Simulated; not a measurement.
**Run report: H2, geometry relaxation**

System: H2.
Method: RKS PBE0-D4/def2-TZVP.

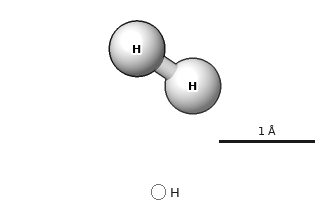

Figure 1. The input geometry (ball-and-stick view, seen at an oblique angle). Bond lengths as drawn: H–H 0.75 Å.

### Input
```yaml
crystal:
  periodic: [false, false, false]
  atoms:
    - {symbol: H, position_ang: [-0.221299, -0.382462, -2.239226]}
    - {symbol: H, position_ang: [-0.020902, -1.058406, -2.488157]}
basis:
  gaussian: {orbitals: def2-TZVP}
hamiltonian: {xc: pbe0, dispersion: d4}
relax: {f_tol: 0.005, max_steps: 200}
```

Hardware: 4 threads of Arm Neoverse N1, 23 GiB of memory available, shared host.

Run as:
```bash
dft run in.yaml --threads 4 --pin off --events-out ev --progress --plain --max-ram 9574MiB
```

### What the program printed
```
Functional definition: PBE0
  name "PBE0"
  cite "Adamo & Barone, J. Chem. Phys. 110, 6158 (1999) doi:10.1063/1.478522"
  cite "Perdew, Burke & Ernzerhof, Phys. Rev. Lett. 77, 3865 (1996) doi:10.1103/PhysRevLett.77.3865"
  parent pbe
  parameter a = 0.25
  parameter kappa = 0.804
  parameter beta = 0.06672455060314922
  exchange = (1 - a)*pbe_x(kappa = kappa, mu = beta*pi^2/3) + a*exact_x
  correlation = pbe_c(beta = beta)
88 factors; their error is unknown
mean field evaluation 1: about -31.7047 eV, gradient 5.0e0 eV
mean field evaluation 2: about -31.7888 eV, gradient 7.3e-1 eV
mean field evaluation 4: about -31.7886 eV, gradient 6.0e-2 eV
mean field evaluation 8: about -31.7886 eV, gradient 1.7e-5 eV
mean field -31.78860823 eV, -1.1682098052 hartree, gradient 1.7e-5 eV, S^2 0.000000; 0 other end points of the search recorded, 0 dependent functions left out
the calculation of the forces begins
reference -31.78862410 eV, -1.1682103886 hartree; 1, 1 occupied and 11, 11 virtual orbitals, 88 factors
relax step   1: F+E_penalty+E_count = -31.79021530 eV  Δ(F+E_penalty+E_count) = +0.000e0 eV  max|allowed force component| = 5.080e-2 eV/Å  Δτ_max = 0.0000 Å  (15 SCF iters, accepted)
these checks for a lower state are left out or cut short: starts, cluster_reference, orbital_swaps, neighbouring_geometries, increment
88 factors; their error is unknown
mean field evaluation 16: about -31.7887 eV, gradient 6.6e-6 eV
mean field -31.78865272 eV, -1.1682114404 hartree, gradient 6.6e-6 eV, S^2 0.000000; 0 other end points of the search recorded, 0 dependent functions left out
the calculation of the forces begins
reference -31.78866859 eV, -1.1682120234 hartree; 1, 1 occupied and 11, 11 virtual orbitals, 88 factors
relax step   2: F+E_penalty+E_count = -31.79025927 eV  Δ(F+E_penalty+E_count) = -4.398e-5 eV  max|allowed force component| = 1.186e-3 eV/Å  Δτ_max = 0.0008 Å  (14 SCF iters, accepted)
88 factors; their error is unknown
mean field -31.78865272 eV, -1.1682114404 hartree, gradient 6.6e-6 eV, S^2 0.000000; 1 other end points of the search recorded, 0 dependent functions left out
the calculation of the forces begins
reference -31.78866859 eV, -1.1682120234 hartree; 1, 1 occupied and 11, 11 virtual orbitals, 88 factors
Total energy: -31.79027514 eV, -1.1682710631 hartree
Atom 0 at    -0.221094    -0.383152    -2.239480 Å, force     0.000351    -0.001186    -0.000437 eV/Å
Atom 1 at    -0.021107    -1.057716    -2.487903 Å, force    -0.000351     0.001186     0.000437 eV/Å
Dipole moment:     0.000000    -0.000000    -0.000000 e Å
```

### Trajectory as extended XYZ (Å, eV, eV/Å), 2 frames, from step=1 to step=2
```
2
Properties=species:S:1:pos:R:3:forces:R:3 step=1 energy=-31.79021
H    -0.2213   -0.3825   -2.2392    0.0151  -0.0508  -0.0187
H    -0.0209   -1.0584   -2.4882   -0.0151   0.0508   0.0187
2
Properties=species:S:1:pos:R:3:forces:R:3 step=2 energy=-31.79026
H    -0.2211   -0.3832   -2.2395    0.0004  -0.0012  -0.0004
H    -0.0211   -1.0577   -2.4879   -0.0004   0.0012   0.0004
```

### Summary

| quantity | value |
| --- | --- |
| outcome | converged |
| total energy | −31.7903 eV |
| mean-field energy | −31.7887 eV |
| dispersion energy | −0.0016 eV |
| SCF solution under orbital rotations | stable |
| largest force (length of the vector) at the end | 0.001 eV/Å |
| dipole moment | 0.00 D |
| peak memory | 0.42 GiB |

The PBE0-D4/def2-TZVP relaxation behind this (2 atoms in its input) took 0.2 s of wall time on 4 threads of Arm Neoverse N1. The machine was shared with other jobs. The program was a development build.
